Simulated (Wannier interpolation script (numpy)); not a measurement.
# TaC: spin Hall effect against filling

TaC in the cubic space group Fm3̄m, with a = 4.446 Å. Bands with spin–orbit coupling from PBE in Quantum ESPRESSO were turned into Wannier functions on 5 × 5 × 5 k-points and interpolated to 100 × 100 × 100 for the sum, with Fermi occupations at 300 K. Here σ^z_xy means spin along z carried along x by a field along y, in units of (ħ/e) S/cm; papers that use ħ/2e print twice the number. In this cubic crystal one number holds for every such set of perpendicular axes, up to the sign.

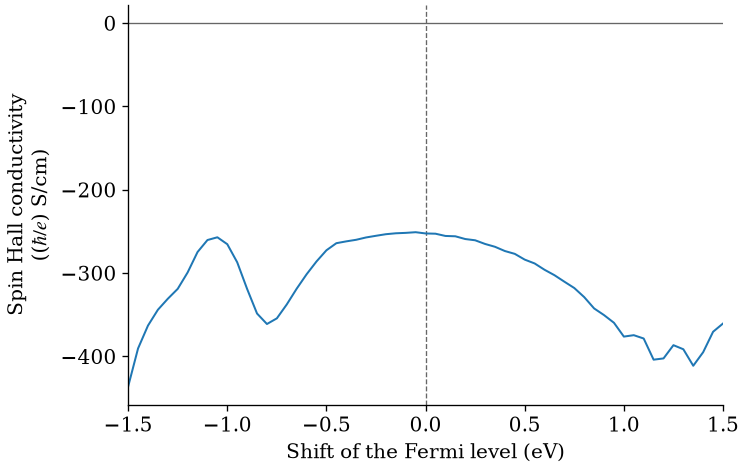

The spin Hall conductivity of the neutral crystal, at zero shift, is −252 (ħ/e) S/cm. Within 0.1 eV to either side it stays between −255 and −251 (ħ/e) S/cm. It keeps its sign over the range shown. The curve lies farthest from zero at −1.50 eV, the edge of the range, with −436 (ħ/e) S/cm. Other potentials or Wannier functions can move such values by a tenth or more. Small kinks in the curve can come from the finite mesh. The bands are held fixed while the Fermi level moves. What impurities add to the effect isn't part of this sum.

Values given without a source come from calculations.

Measured cost of this study's runs, whether or not they are used above (PBE, spin-orbit, TaC, 2 atoms, cutoff 952.4 eV), on shared hosts:

| program | run | k-mesh | hardware | wall time |
| --- | --- | --- | --- | --- |
| Quantum ESPRESSO's pw.x | SCF | 8×8×8 | 4 MPI ranks of Arm Neoverse V2 | 9.4 s |
| Quantum ESPRESSO's pw.x | states at fixed density | 5×5×5 | 4 MPI ranks of Arm Neoverse V2 | 59 s |
| Wannier interpolation script | sums over meshes up to 100×100×100 | 5×5×5 | 4 threads of Arm Neoverse V2 | 23 s |

Each time is that of one step. Some steps read the files of earlier runs, which need not all be listed here.
